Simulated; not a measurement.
# GaN (F-43m): V_N, q = 0

One charge state (0) of a vacancy in GaN (F-43m), run in a cell of 54 host atoms with 1 N taken out.

Main program and level: unnamed code; plane-wave PAW DFT, r2SCAN; relaxation and single points of a defect supercell.

**1. The structure**

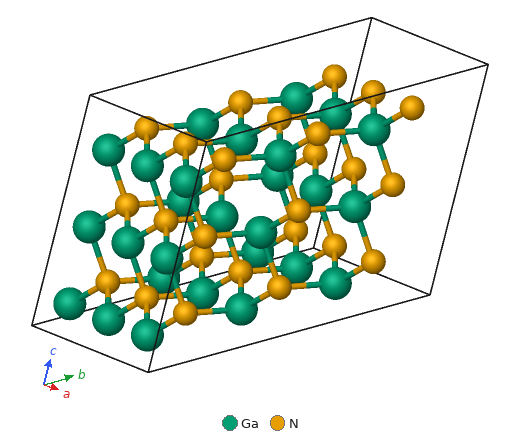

The cell as given, slightly off an axis (gallium teal, nitrogen orange).

The cell holds 53 atoms: 27 Ga and 26 N. Cell: a = 9.685 Å, b = 9.685 Å, c = 9.685 Å, α = 60.0°, β = 60.0°, γ = 60.0°. It derives from GaN (space group F-43m). Nearest the centre at fractional (0.417, 0.417, 0.417): Ga28 at 1.98 Å, Ga32 at 1.98 Å, Ga44 at 1.98 Å, Ga27 at 1.98 Å, N45 at 3.23 Å, N33 at 3.23 Å, N16 at 3.23 Å, N39 at 3.23 Å.

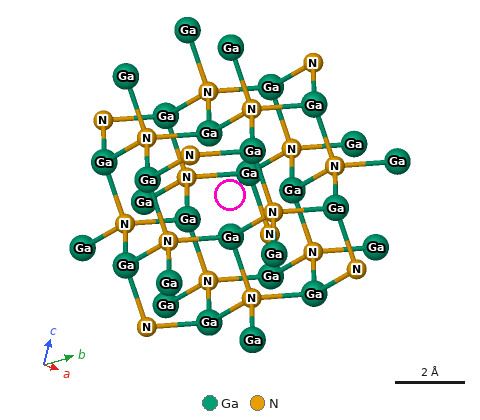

The atoms within 5 Å of the centre. A ring marks the centre wherever it is empty.

Structure file:

```xyz
53
Lattice="0.0000 6.8485 6.8485 6.8485 0.0000 6.8485 6.8485 6.8485 0.0000" Properties=species:S:1:pos:R:3 pbc="T T T"
Ga    0.0000    0.0000    0.0000
N     1.1414    1.1414    1.1414
Ga    2.2828    2.2828    0.0000
N     3.4243    3.4243    1.1414
Ga    4.5657    4.5657    0.0000
N     5.7071    5.7071    1.1414
Ga    2.2828    0.0000    2.2828
N     3.4243    1.1414    3.4243
Ga    4.5657    2.2828    2.2828
N     5.7071    3.4243    3.4243
Ga    6.8485    4.5657    2.2828
N     7.9899    5.7071    3.4243
Ga    4.5657    0.0000    4.5657
N     5.7071    1.1414    5.7071
Ga    6.8485    2.2828    4.5657
N     7.9899    3.4243    5.7071
Ga    9.1313    4.5657    4.5657
N    10.2728    5.7071    5.7071
Ga    0.0000    2.2828    2.2828
N     1.1414    3.4243    3.4243
Ga    2.2828    4.5657    2.2828
N     3.4243    5.7071    3.4243
Ga    4.5657    6.8485    2.2828
N     5.7071    7.9899    3.4243
Ga    2.2828    2.2828    4.5657
N     3.4243    3.4243    5.7071
Ga    4.5657    4.5657    4.5657
Ga    6.8485    6.8485    4.5657
N     7.9899    7.9899    5.7071
Ga    4.5657    2.2828    6.8485
N     5.7071    3.4243    7.9899
Ga    6.8485    4.5657    6.8485
N     7.9899    5.7071    7.9899
Ga    9.1313    6.8485    6.8485
N    10.2728    7.9899    7.9899
Ga    0.0000    4.5657    4.5657
N     1.1414    5.7071    5.7071
Ga    2.2828    6.8485    4.5657
N     3.4243    7.9899    5.7071
Ga    4.5657    9.1313    4.5657
N     5.7071   10.2728    5.7071
Ga    2.2828    4.5657    6.8485
N     3.4243    5.7071    7.9899
Ga    4.5657    6.8485    6.8485
N     5.7071    7.9899    7.9899
Ga    6.8485    9.1313    6.8485
N     7.9899   10.2728    7.9899
Ga    4.5657    4.5657    9.1313
N     5.7071    5.7071   10.2728
Ga    6.8485    6.8485    9.1313
N     7.9899    7.9899   10.2728
Ga    9.1313    9.1313    9.1313
N    10.2728   10.2728   10.2728
```

The host's dielectric constants go in as inputs: 6.00 for the electrons alone, 10.56 with the ions, computed on the host (DFPT, PBEsol, on the r2SCAN cell), and a cell off the functional's own equilibrium shifts the ionic part.

The relaxed host is scaled by +1.5 % along all axes; the dielectric constants are those of the unstrained host.

The cell's shortest repeat is 9.7 Å.

Spin is on, and the cell's moment is fixed at 1 μB.

**2. Relaxation, r2SCAN**

Each atom starts 0.05 Å or so off its site in a random direction: a symmetric start keeps its symmetry, and would miss off-centre moves and Jahn–Teller distortions. Forces are taken on a 2×2×2 shifted mesh. The electron count is odd, so at least one spin is unpaired; this run locks the moment at 1 μB.

The input, q0_M1.relax/input.yaml:

```yaml
crystal:
  lattice:
    - [0.0, 2.2828334, 2.2828334]
    - [2.2828334, 0.0, 2.2828334]
    - [2.2828334, 2.2828334, 0.0]
  atoms:
    - { symbol: Ga, position: [0.0, 0.0, 0.0] }
    - { symbol: "N", position: [0.25, 0.25, 0.25] }
  supercell: [3, 3, 3]
  defects: [{ vacancy: 27 }]
basis:
  ecutwfc: 500
  xc_grid: 2
hamiltonian:
  xc: r2scan
  pseudopotentials: { kind: paw, paw: { folder: soft_1 } }
kpoints:
  mp_grid: { grid: [2, 2, 2], shift: [0.5, 0.5, 0.5] }
magnetization:
  spin_polarized: true
  initial_magnetization: 1
  spin_locking: { lock_magnetization: hard }
scf:
  occupations: { method: fixed }
  max_iter: 60
output:
  forces: true
  charged_corrections: { epsilon: 6.0, static_epsilon: 10.56 }
relax:
  f_tol: 0.02
  max_steps: 80
  random_displacement: { amplitude: 0.05, seed: 333 }
checkpoint:
  write: "../q0_M1.relax.run"
  compress: false
  write_wavefunctions: true
  write_every: 100000
```

Run with:

```
$ dft run input.yaml --threads 4 --pin off --max-ram 15073MiB --backend cpu --events-out ev --progress --plain --runs-dir out
```

Numbers of over 12 decimals in the logs are rounded to 6 here.

The log of the run:

```text
[... repeated set-up lines and file paths are left out, and long positions are rounded to six places ...]
Warning: This run holds its total moment fixed (magnetization.spin_locking.lock_magnetization: hard) and mixes its density by anderson or broyden (scf.mixing.algorithm, typed or taken by auto). [...]
Engine: dft, aarch64-unknown-linux-gnu
Pseudopotentials: kind: paw
Pseudopotential: Ga, paw, valence charge 13, recommended cutoff 500 eV (meta_gga), soft_1/Ga.paw
Pseudopotential: N, paw, valence charge 5, recommended cutoff 500 eV (meta_gga), soft_1/N.paw
Functional definition: r2SCAN
  parameter k0 = 0.174
  parameter k1 = 0.065
  parameter a1 = 4.9479
  exchange = r2scan_x(k0 = k0, k1 = k1, a1 = a1)
  correlation = r2scan_c
Crystal: 53 atoms, lattice volume = 642.416 Å³
Basis set: ecut = 500 eV, 16361 PW (Γ), exchange–correlation on 144×144×144 points (8 copies of the dense FFT grid, shifted against one another)
Bands: 294, of which v1, the nominal top of the filled ones, is band 241 counted from 1 (240 counted from 0)
Symmetry: 1 space group operations
k-points: 4 of 8 (time reversal used)
Non-local potential: Ga, projectors of the file, l = 0: 2, l = 1: 2, l = 2: 3, l = 3: 1
Non-local potential: N, projectors of the file, l = 0: 2, l = 1: 2, l = 2: 1
PAW form: soft (Blöchl's): semilocal exchange-correlation on the pseudo side does not see the compensation charge
PAW frozen core: Ga, regenerated for the run's functional (the file was generated under x = pbe(κ = 0.804, μ = 0.219515), c = pbe(β = 0.066725))
PAW frozen core: N, regenerated for the run's functional (the file was generated under x = pbe(κ = 0.804, μ = 0.219515), c = pbe(β = 0.066725))
PAW one-centre angular grid: Ga, 590 points (default); XC on 160 Gauss nodes
PAW one-centre angular grid: N, 302 points (default); XC on 160 Gauss nodes
Initial density: superposition of atomic densities (chi_scale 0.1, normalization cell, long waves kept (reshape's long-wave potential 0.24 eV rms))
Starting moments: Σ|m| = 1 μB on 53 of 53 sites
Initial wavefunctions: pseudopotential atomic-orbital guess
Functional: x = r2scan, c = r2scan; τ floored in thin density (d = 2e-4 eV/Å³)
SCF iter   1: F=—  HF=-112382.269141 eV  |F-HF|=—  |Δ(HF+E_count)|=         —  Δρ=5.49e-2 (↑5.22e-2 ↓5.49e-2)  dr2=5.86e1  dr2_τ=1.61e0  dr2_m=3.72e-2  M=1.000 μB ∫|m|=1.030 μB  β_m=1.20  ethr=3.10e-3  ⟨swp⟩=4.0  Hψ=6176  notcnv=0  defer=384
preconditioner: auto → Resta (q_TF=auto, 2.600 Å⁻¹)  ε∞=4.4  [insulator: Δε(μ)=0.431 eV  Ē_g=17.437 eV  n_scr=180 (ndim 8)  ℏωp=32.1 eV  f_vac=0.000  ε∞_Penn≈4.4]
spin=Collinear: Resta preconditioning applied to the charge; magnetization (m = ρ↑ − ρ↓) channel mixes plain (no charge-response kernel on spin).
SCF iter   2: F=—  HF=-112372.969252 eV  |F-HF|=—  |Δ(HF+E_count)|=    9.30e0  Δρ=3.45e-2 (↑3.45e-2 ↓3.41e-2)  dr2=2.07e1  dr2_τ=8.92e-2  dr2_m=1.33e-3  M=1.000 μB ∫|m|=1.096 μB  β_m=1.20  ethr=3.10e-3  ⟨swp⟩=2.0  Hψ=3163  notcnv=0  defer=400  κ⁻¹=1.0e0(r=1)
SCF iter   3: F=—  HF=-112371.460604 eV  |F-HF|=—  |Δ(HF+E_count)|=    1.51e0  Δρ=1.65e-2 (↑1.60e-2 ↓1.65e-2)  dr2=3.77e0  dr2_τ=2.08e-2  dr2_m=1.33e-3  M=1.000 μB ∫|m|=1.135 μB  β_m=1.20  ethr=3.10e-3  ⟨swp⟩=2.0  Hψ=2621  notcnv=0  defer=406  κ⁻¹=7.8e-2(r=2)
SCF iter   4: F=—  HF=-112371.365718 eV  |F-HF|=—  |Δ(HF+E_count)|=   9.49e-2  Δρ=8.48e-3 (↑8.48e-3 ↓8.31e-3)  dr2=1.08e0  dr2_τ=9.63e-3  dr2_m=4.03e-4  M=1.000 μB ∫|m|=1.125 μB  β_m=1.20  ethr=7.84e-4  ⟨swp⟩=2.0  Hψ=2367  notcnv=0  defer=411  κ⁻¹=1.3e-2(r=3)
SCF iter   5: F=—  HF=-112371.302990 eV  |F-HF|=—  |Δ(HF+E_count)|=   6.27e-2  Δρ=2.40e-3 (↑2.40e-3 ↓2.03e-3)  dr2=6.30e-2  dr2_τ=3.90e-4  dr2_m=4.17e-4  M=1.000 μB ∫|m|=1.111 μB  β_m=1.20  ethr=2.24e-4  ⟨swp⟩=2.9  Hψ=3762  notcnv=0  defer=409  κ⁻¹=3.1e-4(r=4)
SCF iter   6: F=—  HF=-112371.337630 eV  |F-HF|=—  |Δ(HF+E_count)|=   3.46e-2  Δρ=1.62e-3 (↑1.28e-3 ↓1.62e-3)  dr2=2.65e-2  dr2_τ=1.22e-4  dr2_m=3.13e-4  M=1.000 μB ∫|m|=1.116 μB  β_m=1.20  ethr=1.31e-5  ⟨swp⟩=2.9  Hψ=3557  notcnv=0  defer=412  κ⁻¹=2.9e-4(r=5)
SCF iter   7: F=—  HF=-112371.354604 eV  |F-HF|=—  |Δ(HF+E_count)|=   1.70e-2  Δρ=2.95e-4 (↑2.89e-4 ↓2.95e-4)  dr2=1.74e-3  dr2_τ=6.99e-6  dr2_m=1.55e-5  M=1.000 μB ∫|m|=1.116 μB  β_m=1.20  ethr=5.51e-6  ⟨swp⟩=2.0  Hψ=3900  notcnv=0  defer=412  κ⁻¹=1.3e-5(r=6)
SCF iter   8: F=—  HF=-112371.354786 eV  |F-HF|=—  |Δ(HF+E_count)|=   1.82e-4  Δρ=1.43e-4 (↑1.43e-4 ↓1.37e-4)  dr2=3.76e-4  dr2_τ=2.43e-6  dr2_m=2.43e-6  M=1.000 μB ∫|m|=1.112 μB  β_m=1.20  ethr=3.63e-7  ⟨swp⟩=2.0  Hψ=3988  notcnv=0  defer=407  κ⁻¹=5.7e-6(r=7)
SCF iter   9: F=—  HF=-112371.355193 eV  |F-HF|=—  |Δ(HF+E_count)|=   4.07e-4  Δρ=6.43e-5 (↑5.91e-5 ↓6.43e-5)  dr2=3.47e-5  dr2_τ=4.92e-7  dr2_m=1.03e-6  M=1.000 μB ∫|m|=1.112 μB  β_m=1.20  ethr=7.81e-8  ⟨swp⟩=2.0  Hψ=3888  notcnv=0  defer=412  κ⁻¹=1.2e-6(r=8)
SCF iter  10: F=—  HF=-112371.355300 eV  |F-HF|=—  |Δ(HF+E_count)|=   1.07e-4  Δρ=4.10e-5 (↑4.10e-5 ↓3.85e-5)  dr2=1.35e-5  dr2_τ=1.45e-7  dr2_m=7.86e-8  M=1.000 μB ∫|m|=1.113 μB  β_m=1.20  ethr=2.08e-9  ⟨swp⟩=4.0  Hψ=6716  notcnv=0  κ⁻¹=4.2e-7(r=8)
SCF iter  11: F=—  HF=-112371.355343 eV  |F-HF|=—  |Δ(HF+E_count)|=   4.25e-5  Δρ=2.34e-5 (↑2.29e-5 ↓2.34e-5)  dr2=5.25e-6  dr2_τ=4.60e-8  dr2_m=5.93e-8  M=1.000 μB ∫|m|=1.113 μB  β_m=1.20  ethr=2.08e-9  ⟨swp⟩=3.0  Hψ=6231  notcnv=0  κ⁻¹=6.7e-7(r=8)
SCF iter  12: F=-112371.355356 eV  HF=-112371.355356 eV  |F-HF|=1.18e-7  |Δ(HF+E_count)|=   1.28e-5  Δρ=6.65e-6 (↑5.98e-6 ↓6.65e-6)  dr2=7.35e-7  dr2_τ=4.67e-9  dr2_m=2.11e-8  M=1.000 μB ∫|m|=1.113 μB  ethr=1.09e-9  ⟨swp⟩=3.0  Hψ=6230  notcnv=0
SCF 1 converged in 12 iterations: F = -112371.355356 eV  dr2 = 7.35e-7
  greatest PAW one-centre occupation: 0.994 electrons in one spin orbital (limit 2), on the Ga atom at site 26 (counted from 0), in its partial waves of l = 2
relax step   1: F+E_penalty+E_count = -112371.35535564 eV  Δ(F+E_penalty+E_count) = +0.000e0 eV  max|allowed force component| = 1.263e0 eV/Å  Δτ_max = 0.0000 Å  (12 SCF iters, dr2 threshold 1.00e-5 eV, accepted)
[... the SCF cycles and remarks between the steps are left out from here to the last step ...]
relax step   2: F+E_penalty+E_count = -112372.09738157 eV  Δ(F+E_penalty+E_count) = -7.420e-1 eV  max|allowed force component| = 7.402e-1 eV/Å  Δτ_max = 0.0560 Å  (7 SCF iters, dr2 threshold 9.97e-5 eV, accepted)
relax step   3: F+E_penalty+E_count = -112372.41932890 eV  Δ(F+E_penalty+E_count) = -3.219e-1 eV  max|allowed force component| = 3.713e-2 eV/Å  Δτ_max = 0.0394 Å  (8 SCF iters, dr2 threshold 3.42e-5 eV, accepted)
relax step   4: F+E_penalty+E_count = -112372.41960057 eV  Δ(F+E_penalty+E_count) = -2.717e-4 eV  max|allowed force component| = 5.118e-2 eV/Å  Δτ_max = 0.0109 Å  (9 SCF iters, accepted)
SCF iter   1: F=—  HF=-112372.419527 eV  |F-HF|=—  |Δ(HF+E_count)|=         —  Δρ=3.24e-4 (↑2.91e-4 ↓3.24e-4)  dr2=9.81e-4  dr2_τ=6.25e-4  dr2_m=7.14e-6  M=1.000 μB ∫|m|=1.110 μB  β_m=1.20  ethr=2.49e-6  ⟨swp⟩=5.0  Hψ=5369  notcnv=0  defer=412
SCF iter   2: F=—  HF=-112372.420487 eV  |F-HF|=—  |Δ(HF+E_count)|=   9.60e-4  Δρ=2.22e-4 (↑2.22e-4 ↓2.15e-4)  dr2=4.29e-4  dr2_τ=1.09e-6  dr2_m=3.31e-7  M=1.000 μB ∫|m|=1.110 μB  β_m=1.20  ethr=2.04e-7  ⟨swp⟩=2.0  Hψ=4516  notcnv=0  defer=412  κ⁻¹=1.0e0(r=1)
SCF iter   3: F=—  HF=-112372.420452 eV  |F-HF|=—  |Δ(HF+E_count)|=   3.49e-5  Δρ=1.27e-4 (↑1.21e-4 ↓1.27e-4)  dr2=1.47e-4  dr2_τ=5.95e-7  dr2_m=1.26e-7  M=1.000 μB ∫|m|=1.110 μB  β_m=1.20  ethr=8.92e-8  ⟨swp⟩=2.0  Hψ=2058  notcnv=0  defer=384  κ⁻¹=9.0e-2(r=2)
SCF iter   4: F=—  HF=-112372.420464 eV  |F-HF|=—  |Δ(HF+E_count)|=   1.27e-5  Δρ=2.44e-5 (↑2.44e-5 ↓2.43e-5)  dr2=1.59e-5  dr2_τ=8.17e-8  dr2_m=7.48e-8  M=1.000 μB ∫|m|=1.110 μB  β_m=1.20  ethr=3.05e-8  ⟨swp⟩=2.1  Hψ=3712  notcnv=0  defer=384  κ⁻¹=4.7e-3(r=3)
SCF iter   5: F=—  HF=-112372.420454 eV  |F-HF|=—  |Δ(HF+E_count)|=   1.05e-5  Δρ=1.56e-5 (↑1.56e-5 ↓1.43e-5)  dr2=6.07e-6  dr2_τ=1.86e-8  dr2_m=3.78e-8  M=1.000 μB ∫|m|=1.110 μB  β_m=1.20  ethr=3.31e-9  ⟨swp⟩=2.0  Hψ=2596  notcnv=0  defer=384  κ⁻¹=2.0e-3(r=4)
SCF iter   6: F=—  HF=-112372.420455 eV  |F-HF|=—  |Δ(HF+E_count)|=   1.41e-6  Δρ=8.73e-6 (↑7.47e-6 ↓8.73e-6)  dr2=1.53e-6  dr2_τ=6.21e-9  dr2_m=1.57e-8  M=1.000 μB ∫|m|=1.110 μB  β_m=1.20  ethr=1.26e-9  ⟨swp⟩=2.0  Hψ=2596  notcnv=0  defer=384  κ⁻¹=6.3e-4(r=5)
SCF iter   7: F=—  HF=-112372.420455 eV  |F-HF|=—  |Δ(HF+E_count)|=   8.50e-8  Δρ=2.22e-6 (↑2.22e-6 ↓2.02e-6)  dr2=1.02e-7  dr2_τ=4.87e-10  dr2_m=2.23e-9  M=1.000 μB ∫|m|=1.110 μB  β_m=1.20  ethr=3.18e-10  ⟨swp⟩=2.0  Hψ=2604  notcnv=0  defer=384  κ⁻¹=1.2e-4(r=6)
SCF iter   8: F=-112372.420455 eV  HF=-112372.420455 eV  |F-HF|=9.57e-8  |Δ(HF+E_count)|=   7.59e-8  Δρ=1.42e-6 (↑1.42e-6 ↓1.39e-6)  dr2=4.36e-8  dr2_τ=2.03e-10  dr2_m=6.48e-11  M=1.000 μB ∫|m|=1.110 μB  ethr=2.08e-11  ⟨swp⟩=3.1  Hψ=6143  notcnv=0
SCF 5 converged in 8 iterations: F = -112372.420455 eV  dr2 = 4.36e-8
relax step   5: F+E_penalty+E_count = -112372.42045539 eV  Δ(F+E_penalty+E_count) = -8.548e-4 eV  max|allowed force component| = 6.825e-3 eV/Å  Δτ_max = 0.0052 Å  (8 SCF iters, accepted)
NSCF: frozen V_eff on 4 k-points
the band table was solved once a step of the walk had ended and its energy, with any forces and stress, was formed, with the checks that follow a solve (9103 applications of the Hamiltonian). They found nothing against the state; [...]
iter 1 solved again at ethr=9.09e-12 eV; its pass at ethr=3.10e-3 eV (dr2=4.37e-8 eV) is discarded
SCF iter   1: F=—  HF=-112372.420455 eV  |F-HF|=—  |Δ(HF+E_count)|=         —  Δρ=1.42e-6 (↑1.42e-6 ↓1.39e-6)  dr2=4.36e-8  dr2_τ=2.03e-10  dr2_m=6.45e-11  M=1.000 μB ∫|m|=1.110 μB  β_m=1.20  ethr=9.09e-12  ⟨swp⟩=1.0  Hψ=6552  notcnv=0
SCF iter   2: F=-112372.420455 eV  HF=-112372.420455 eV  |F-HF|=5.36e-8  |Δ(HF+E_count)|=   5.32e-8  Δρ=1.11e-6 (↑1.09e-6 ↓1.11e-6)  dr2=2.66e-8  dr2_τ=1.14e-10  dr2_m=1.14e-11  M=1.000 μB ∫|m|=1.110 μB  ethr=9.07e-12  ⟨swp⟩=3.0  Hψ=4362  notcnv=0
SCF 6 converged in 2 iterations: F = -112372.420455 eV  dr2 = 2.66e-8
NSCF: frozen V_eff on 4 k-points
the band table was solved once a step of the walk had ended and its energy, with any forces and stress, was formed, with the checks that follow a solve (7083 applications of the Hamiltonian). They found nothing against the state; [...]
SCF converged after 2 iterations
Stability not checked: this state was not tested for a lower state beside it, because the mixer in use, unlike msr1, does not test its closes by its own steps (another_mixer; see scf.mixing.algorithm and scf.lower_state_search)
Magnetization: 1.0000 μB (241.0000 up, 240.0000 down)
Absolute magnetization: 1.0698 μB (∫|ρ↑−ρ↓|, with the PAW one-centre terms)
Spin contamination: 0.0036 ħ² per cell (⟨S²⟩ above its minimum at these occupations)
Per-site moments (μB) at R_I (Å): [(0.000837275, 0.815168), (0.00685853, 0.814186), (0.00520863, 0.814186), [... 50 left out ...]
Free energy (F): -112372.420455 eV
Harris-Foulkes:  -112372.420455 eV  (|F-HF|=5.36e-8)
Internal energy: -112372.420455 eV  (E = F + TS)
E sigma→0 (E₀):  -112372.420455 eV
Fermi energy:    11.228162 (↑ 11.228162, ↓ 8.749504) eV
--- Per-component energies (eV) ---
  E_band       = -768.411418
  E_kinetic    = 6311.381793
  E_local      = -39264.888218  (includes V_loc(G=0)·N_el)
  E_nonlocal   = -1476.587836
  E_hartree    = 24646.131857
  E_xc         = -3050.449755
  E_vxc        = -3672.277862  (∫ρ·V_xc dr)
  E_paw        = -57671.807220  (= ΣΔE_a)
  E_vpaw       = -12159.491958  (= ΣTr[D̂ρ^β])
  E_aug_tail   = -0.000107  (compensation charges beyond the density's cutoff)
  E_vtau       = 201.189803  (kinetic-family band-sum trace: ∫τ·v_τ [+ j·A + Jᵃ·Aᵃ] dr)
  E_ewald      = -41847.799520
  E_core_change = -18.401449  (= ΣΔE_core)
  E_smearing   = -0.000000  (= −TS)
  E_closure    = 0.000000  (closes the sum)
  Σ components = -112372.420455   (vs F -112372.420455, Δ=0.00e0)
--- Forces (eV/Å), atoms counted from 1 ---
  atom   1  Ga    -0.00044229    -0.00001155     0.00015332
  atom   2  N      0.00048083     0.00041413     0.00096778
  [... 7 atoms left out ...]
  atom  10  N      0.00164408    -0.00561837    -0.00355293
  [... 1 atom left out ...]
  atom  12  N     -0.00290040     0.00096747     0.00306648
  [... 3 atoms left out ...]
  atom  16  N     -0.00236645     0.00273209     0.00228860
  [... 7 atoms left out ...]
  atom  24  N      0.00028933    -0.00033407     0.00029798
  [... 2 atoms left out ...]
  atom  27  Ga     0.00459348     0.00563285     0.00691982
  atom  28  Ga    -0.00003016    -0.00058047    -0.00156163
  atom  29  N     -0.00387282    -0.00240667    -0.00103131
  [... 1 atom left out ...]
  atom  31  N      0.00180663     0.00179109     0.00014343
  atom  32  Ga     0.00117252    -0.00313104     0.00194460
  [... 11 atoms left out ...]
  atom  44  Ga    -0.00196385    -0.00087896    -0.00020773
  [... 9 atoms left out ...]
  max |Σ_I F_I| component: 6.55e-3 eV/Å
--- Band table (eV; the first three rows and the last of 8) ---
  k-point 0 ↑: bands = ["-7.6648", "-7.2567", "-7.1047", "-7.1046", [... 286 left out ...] "17.6621", "17.8861", "18.3296", "18.3732"]
  k-point 1 ↑: bands = ["-7.5011", "-7.3629", "-7.2332", "-7.1650", [... 286 left out ...] "17.3790", "17.9179", "17.9833", "18.0655"]
  [... further k-points left out ...]
--- Relaxed structure (5 steps of the walk, 5 accepted, 0 SCFs on fresh bases) ---
  F+E_penalty+E_count = -112372.42045539 eV   max|allowed force component| = 6.825e-3 eV/Å
  atoms:
    - { symbol: Ga, position: [-0.000184, 2.228635818421239e-5, 0.000784] }
    - { symbol: N, position: [0.083246, 0.083435, 0.084209] }
    [... 7 atoms left out ...]
    - { symbol: N, position: [0.083526, 0.416988, 0.417747] }
    [... 1 atom left out ...]
    - { symbol: N, position: [0.082303, 0.416955, 0.751096] }
    [... 3 atoms left out ...]
    - { symbol: N, position: [0.082317, 0.750320, 0.417708] }
    [... 7 atoms left out ...]
    - { symbol: N, position: [0.416702, 0.082614, 0.751057] }
    [... 2 atoms left out ...]
    - { symbol: Ga, position: [0.333082, 0.333355, 0.334067] }
    - { symbol: Ga, position: [0.332721, 0.333019, 0.666516] }
    - { symbol: N, position: [0.416373, 0.416637, 0.750229] }
    [... 1 atom left out ...]
    - { symbol: N, position: [0.416726, 0.750281, 0.083333] }
    - { symbol: Ga, position: [0.332760, 0.665659, 0.333774] }
    [... 11 atoms left out ...]
    - { symbol: Ga, position: [0.665557, 0.332985, 0.333726] }
    [... 9 atoms left out ...]
```

Elapsed: 11 min, on 4 threads of Arm Neoverse V2, shared host; peak memory 6.2 GiB; 40 min of CPU time.

Relaxation path:

| step | energy less that of the first step (eV) | largest force component (eV/Å) |
| --- | --- | --- |
| 1 | 0.0000 | 1.2630 |
| 2 | -0.7420 | 0.7402 |
| 3 | -1.0640 | 0.0371 |
| 4 | -1.0642 | 0.0512 |
| 5 | -1.0651 | 0.0068 |

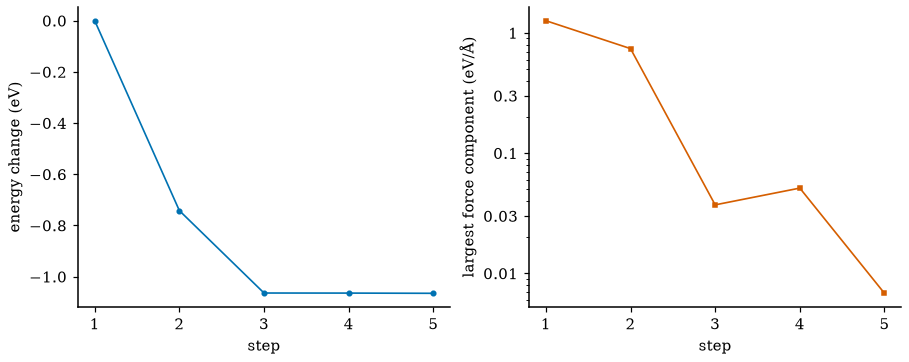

Energy and largest force along the relaxation.

The atoms that moved most (Å, from the sites as typed, ahead of the random displacement, the mean shift of all atoms taken out):

| atom | dx | dy | dz | length |
| --- | --- | --- | --- | --- |
| Ga32 | -0.009 | -0.004 | -0.009 | 0.013 |
| Ga28 | -0.008 | -0.008 | -0.004 | 0.012 |
| Ga44 | -0.004 | -0.008 | -0.008 | 0.012 |
| N22 | 0.006 | 0.005 | 0.006 | 0.009 |
| N10 | 0.005 | 0.006 | 0.005 | 0.009 |
| N26 | 0.005 | 0.005 | 0.005 | 0.009 |
| Ga3 | 0.002 | 0.002 | 0.007 | 0.007 |
| Ga7 | 0.002 | 0.007 | 0.002 | 0.007 |

The largest force component ends at 0.0068 eV/Å, within the tolerance of 0.02 eV/Å. The energy fell by 1.07 eV, counted from the randomly displaced start.

The atoms nearest to the centre after the run:

| atom | distance (Å) |
| --- | --- |
| Ga44 | 1.968 |
| Ga32 | 1.969 |
| Ga27 | 1.973 |
| Ga28 | 1.976 |
| N26 | 3.215 |
| N22 | 3.219 |
| N10 | 3.220 |
| N45 | 3.224 |
| N33 | 3.225 |
| N29 | 3.229 |
| N43 | 3.229 |
| N31 | 3.230 |
| N39 | 3.233 |
| N16 | 3.235 |
| N24 | 3.237 |
| N12 | 3.239 |

[end of part 1 of 2]

[Logs are printed without paths, hosts, clocks, repeated set-up lines and the standing remarks that a program may print on its own settings, such as how far it seeks lower states.]

[Hosts, paths, dates, database ids (printed as entryN), source tags and the programs' standing remarks are cut or masked in the printed files.]

[A defect's name tells the site on which it was built; relaxed atoms can leave that site.]

[For some hosts the program warned that the k-mesh of the response run may be too coarse for force constants and the static dielectric constant; such warnings are not shown here.]
